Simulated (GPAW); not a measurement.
The S K edge of atom 5 in FeS2 (Pa-3), with 1 S at 2.16 Å and 3 Fe at 2.26 Å (distorted tetrahedral, site symmetry 3), was computed in 2 ways: full core hole (charged cell) and no core hole. Program and functional: GPAW, PBE, Gaussian full width 0.9 eV up to 4 eV, rising linearly to 3.5 eV at 25 eV; cells of 12 atoms.

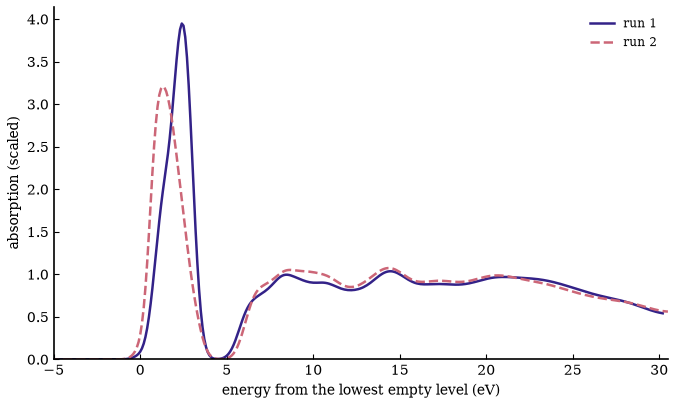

Each run is counted from its own lowest empty level or Fermi level and scaled to a mean of 1 over its first 20 eV.

Q: Which run is which?

Run 1: no core hole (area from −2 to 6 eV 7.5, main maxima 2.4 eV (3.95), 8.5 eV (1.00), 14.5 eV (1.04) and 21.0 eV (0.97)). Run 2: full core hole (charged cell) (area from −2 to 6 eV 6.9, main maxima 1.3 eV (3.21), 8.7 eV (1.05), 14.4 eV (1.07) and 20.6 eV (0.99)). With each curve scaled to its own mean, the area from −2 to 6 eV with the hole is 6.9 against 7.5, and the centre of weight from −1 to 20 eV moves by +0.1 eV (first and strongest maxima below 20 eV: 2.4 eV (3.95), 8.5 eV (1.00) and 14.5 eV (1.04) without the hole, 1.3 eV (3.21), 8.7 eV (1.05) and 14.4 eV (1.07) with it): the weight at the onset falls, probably as the absorber's own filled states drop away from the neighbours' empty ones and mix less with them.

What the underlying runs cost (GPAW, PBE, spin-polarised, FeS2, 12 atoms, k-mesh 3×3×3, cutoff 430 eV), all on 2 MPI ranks of Arm Neoverse V2, shared host:

| run | spectrum's k-mesh | empty bands | core hole | wall time |
| --- | --- | --- | --- | --- |
| SCF | – | – | – | 85 s |
| core-level spectrum | 3×3×3 | 118 | – | 4.8 min |
| core-level spectrum | 3×3×3 | 118 | FCH | 5.1 min |

[Hosts, paths, dates, database ids (printed as entryN), source tags and the programs' standing remarks are cut or masked in the printed files.]

[Lists of maxima count a maximum above −3 eV only where it reaches 4 % of the highest in the window and stands out from its surroundings by 2 % of it (1.5 % where it reaches 55 %); shoulders and weaker maxima are passed over, and of the rest the first, up to two pre-edge ones and the few strongest are named.]
